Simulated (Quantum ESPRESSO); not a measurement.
# Energy-loss spectra of LiF (Griceite) at finite momentum, part 2 of 2

What would EELS show for LiF (Griceite) at finite q?

Quantum ESPRESSO 7.5; DFT, PBE, plane waves with norm-conserving potentials (PseudoDojo), scalar-relativistic, Liouville-Lanczos linear response at finite momentum transfer.

So far. Step 2 (Ground state): There is a gap, 9.11 eV on this mesh (points off the mesh can give less).

## 4. Loss function, TDDFT (continued)

|q| = 0.30 Å⁻¹. The momentum lies along (1.00, 0.00, 0.00); sum at mesh points, not converged in k. Table of loss function −Im 1/ε(q,E), q = 0.30 Å⁻¹ by energy loss; read off at these points:

| energy loss (eV) | loss function −Im 1/ε(q,E), q = 0.30 Å⁻¹ |
| --- | --- |
| 0.00 | 0 |
| 2.50 | 0.00162 |
| 5.00 | 0.00384 |
| 7.50 | 0.00866 |
| 10.00 | 0.0762 |
| 12.50 | 0.239 |
| 15.00 | 0.312 |
| 17.50 | 0.334 |
| 20.00 | 0.466 |
| 22.50 | 0.952 |
| 24.16 | 1.32 |
| 25.00 | 1.18 |
| 27.50 | 0.504 |
| 30.00 | 0.290 |
| 32.50 | 0.264 |
| 35.00 | 0.339 |
| 37.50 | 0.464 |
| 38.24 | 0.476 |
| 40.00 | 0.418 |

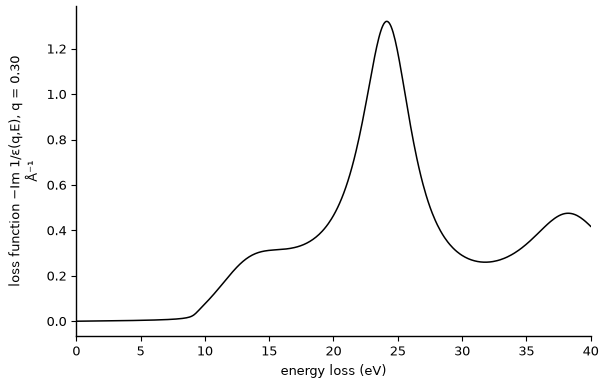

Loss function −Im 1/ε(q,E), q = 0.30 Å⁻¹, plotted against energy loss.

The most distinct maxima of the loss function −Im 1/ε(q,E), q = 0.30 Å⁻¹ lie at 24.2 and 38.2 eV, the highest at 24.2 eV.

## 5. Loss function, RPA

The inverse dielectric function at finite momentum is what electrons and inelastic X-rays measure.

File eels.in:

```
&lr_input
  prefix = 'x'
  outdir = './tmp'
  restart = .false.
/
&lr_control
  calculator = 'lanczos'
  itermax = 300
  q1 = 0.13599
  q2 = 0.0
  q3 = 0.0
  approximation = 'RPA_with_CLFE'
  pseudo_hermitian = .true.
/
```

File spectrum.in:

```
&lr_input
  prefix = 'x'
  outdir = './tmp'
  eels = .true.
  itermax0 = 300
  itermax = 20000
  extrapolation = 'osc'
  epsil = 0.02205
  units = 1
  start = 0.0
  end = 40
  increment = 0.08
/
```

On the command line:

```bash
> mpirun -n 4 turbo_eels.x -nk 4 -in eels.in
> turbo_spectrum.x -in spectrum.in
```

Output:

```text
[banner, memory and clock lines left out]

     IMPORTANT: XC functional enforced from input :
     Exchange-correlation= PBE
                           (   1   4   3   4   0   0   0)
     Any further DFT definition will be discarded

     G-vector sticks info

     I. Timrov, N. Vast, R. Gebauer, and S. Baroni,
     Electron energy loss and inelastic x-ray scattering cross sections
     from time-dependent density-functional perturbation theory
     Phys. Rev. B 88, 064301 (2013); ibid. 91, 139901 (2015).

     I. Timrov, N. Vast, R. Gebauer, and S. Baroni,
[...]
Lanczos iteration:    299
     alpha(00000299)=  0.000000
     beta (00000299)= 45.954554
     gamma(00000299)= 45.954554
     z1=       1  0.000000000000000E+00  0.000000000000000E+00

     Lanczos iteration:    300
     alpha(00000300)=  0.000000
     beta (00000300)= 46.739456
     gamma(00000300)= 46.739456
     z1=       1 -0.148540561954246E-02  0.426611331052905E-14
     End of Lanczos iterations

     Finished linear response calculation...

                                        0.00s GPU  (     150 calls)
                                        0.00s GPU  (    6750 calls)

     US routines

     EELS routines
                                        0.00s GPU  (     150 calls)
```

The job ended after 3.3 min (4 MPI ranks of Arm Neoverse N1, shared host; peak memory 0.11 GiB).

Read-outs, printed or worked out from the files:

```
f-sum rule violated by                                    : 74.59 %
centre of weight of the strongest loss peak in the window : 24.31 eV
```

The loss function −Im 1/ε(q,E), q = 0.30 Å⁻¹ has structure finer than the step of the table below, so its rows give means over 5 eV, whole bins alone (the curve runs from 0 to 40 eV). Peaks (eV: height): 24.4: 1.26.

|q| = 0.30 Å⁻¹. The momentum lies along (1.00, 0.00, 0.00); sum at mesh points, not converged in k. Table of loss function −Im 1/ε(q,E), q = 0.30 Å⁻¹ by energy loss; means over each step:

| energy loss (eV) | loss function −Im 1/ε(q,E), q = 0.30 Å⁻¹ |
| --- | --- |
| 5 | 0.00394 |
| 10 | 0.0834 |
| 15 | 0.292 |
| 20 | 0.478 |
| 25 | 0.977 |
| 30 | 0.310 |
| 35 | 0.298 |

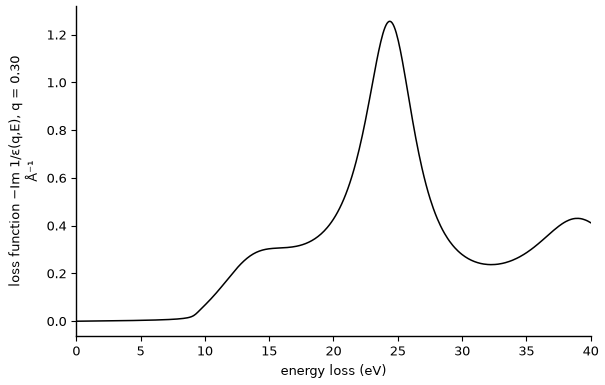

Loss function −Im 1/ε(q,E), q = 0.30 Å⁻¹ against energy loss.

The centre of weight of the strongest loss peak goes from 24.1 to 24.3 eV, at about the same cost.

## 6. Results

| Quantity | Value |
| --- | --- |
| centre of weight of the strongest loss peak in the window (loss function, TDDFT, q = 0.30 per Å) | 24.1 eV |
| centre of weight of the strongest loss peak in the window (loss function, RPA, q = 0.30 per Å) | 24.3 eV |

The centre of weight of the loss peak changes by under 1 % in “loss function, RPA”. At q = 0.30 Å⁻¹ the loss function has distinct maxima near 24.1 eV and 38.2 eV. Heights and fine structure depend on the k-mesh and the broadening typed, and on the length of the Lanczos chain. The window ends at 40 eV, and stronger loss can lie above it. Excitons are missing, and the PBE gap shifts the onset of loss.

[Machine, clock, banner and «Message from routine» lines are left out of the logs.]

[Logs are printed without paths, hosts, clocks, repeated set-up lines and the standing remarks that a program may print on its own settings, such as how far it seeks lower states.]

[Hosts, paths, dates, database ids (printed as entryN), source tags and the programs' standing remarks are cut or masked in the printed files.]
